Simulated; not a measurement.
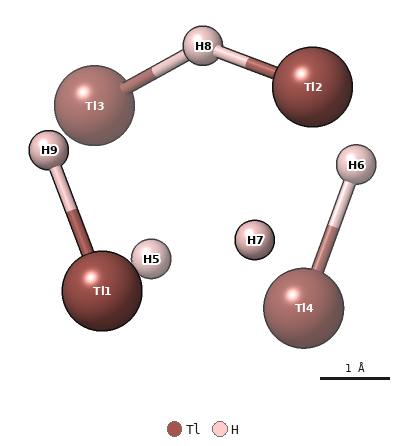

Fig. 1: The structure (ball-and-stick view, seen on its broad side; atoms are numbered from 1 in the order of the input). Sticks mark near contacts. Bond lengths as drawn: H–Tl 2.12 to 2.25 Å.

**Tl₄H₅ (charge −1): single-point calculation**

The run: single-point calculation of Tl₄H₅, charge −1. Method and program: RKS wB97/def2-TZVP.

The geometry comes from this level: B3LYP-D4/def2-SVPD.

### Input
```yaml
crystal:
  periodic: [false, false, false]
  atoms:
    - {symbol: Tl, position_ang: [-1.578945, 1.822614, -0.643001]}
    - {symbol: Tl, position_ang: [0.000534, -1.121983, 2.086775]}
    - {symbol: Tl, position_ang: [2.064216, 1.010061, -0.542594]}
    - {symbol: Tl, position_ang: [-1.178441, -1.692305, -1.410516]}
    - {symbol: H, position_ang: [0.027795, 0.327161, -1.656845]}
    - {symbol: H, position_ang: [0.247710, -2.438790, 0.164760]}
    - {symbol: H, position_ang: [-1.592230, -0.254309, 0.490794]}
    - {symbol: H, position_ang: [1.625294, -0.069403, 1.227017]}
    - {symbol: H, position_ang: [0.384067, 2.416944, 0.283619]}
basis:
  gaussian: {orbitals: def2-TZVP}
total_charge: -1
hamiltonian: {xc: {name: wB97}}
scf: {omitted_lower_state_checks: [starts]}
```

Hardware: 4 threads of Intel Xeon @ 2.50GHz, 180 GiB of memory available, shared host.

Run as:
```bash
dft run in.yaml --threads 4 --pin off --events-out ev --progress --plain --max-ram 4787MiB
```

### Log
```
Functional definition: wB97
  name "wB97"
  cite "Chai & Head-Gordon, J. Chem. Phys. 128, 084106 (2008) doi:10.1063/1.2834918"
  cite "Becke, J. Chem. Phys. 107, 8554 (1997) doi:10.1063/1.475007"
  parameter omega = 0.4/bohr
  parameter cx1 = 1.13116
  parameter cx2 = -2.74915
  parameter cx3 = 12.0900
  parameter cx4 = -5.71642
  parameter css1 = -2.55352
  parameter css2 = 11.8926
  parameter css3 = -26.9452
  parameter css4 = 17.0927
  parameter cos1 = 3.99051
  parameter cos2 = -17.0066
  parameter cos3 = 1.07292
  parameter cos4 = 8.88211
  # The coefficients of nought are those of the uniform gas.
  exchange = spin_sum(e_x_unif_sr(omega)*poly(b97_u_x, 1, cx1, cx2, cx3, cx4)) + exact_x_lr(omega)
  correlation = spin_sum(e_c_pw_same_spin*poly(b97_u_same, 1, css1, css2, css3, css4))
      + integral(e_c_pw_opposite_spin*poly(b97_u_opposite, 1, cos1, cos2, cos3, cos4))
these checks for a lower state are left out or cut short: starts
1776 factors; their error is unknown
695 factors; integrals over basis functions are off by at most 5.3e-5 eV
mean field evaluation 1: about -18862.3983 eV, gradient 1.5e1 eV
mean field evaluation 2: about -18863.1916 eV, gradient 8.0e0 eV
mean field evaluation 4: about -18863.3539 eV, gradient 1.0e0 eV
mean field evaluation 8: about -18863.2672 eV, gradient 7.6e-2 eV
mean field evaluation 16: about -18863.2616 eV, gradient 1.9e-4 eV
mean field -18863.26158614 eV, -693.2120773127 hartree, gradient 8.0e-5 eV, S^2 0.000000; 0 other end points of the search recorded, 0 dependent functions left out
reference -18863.26157054 eV, -693.2120767395 hartree; 45, 45 occupied and 185, 185 virtual orbitals, 1776 factors
Total energy: -18863.26157054 eV, -693.2120767395 hartree
Checks for a lower state left out: starts
```

### Results in brief

- outcome: converged
- total energy: −18863.2616 eV
- SCF solution under orbital rotations: stable
- wall time: 21 s (CPU time 72 s)
- peak memory: 0.76 GiB
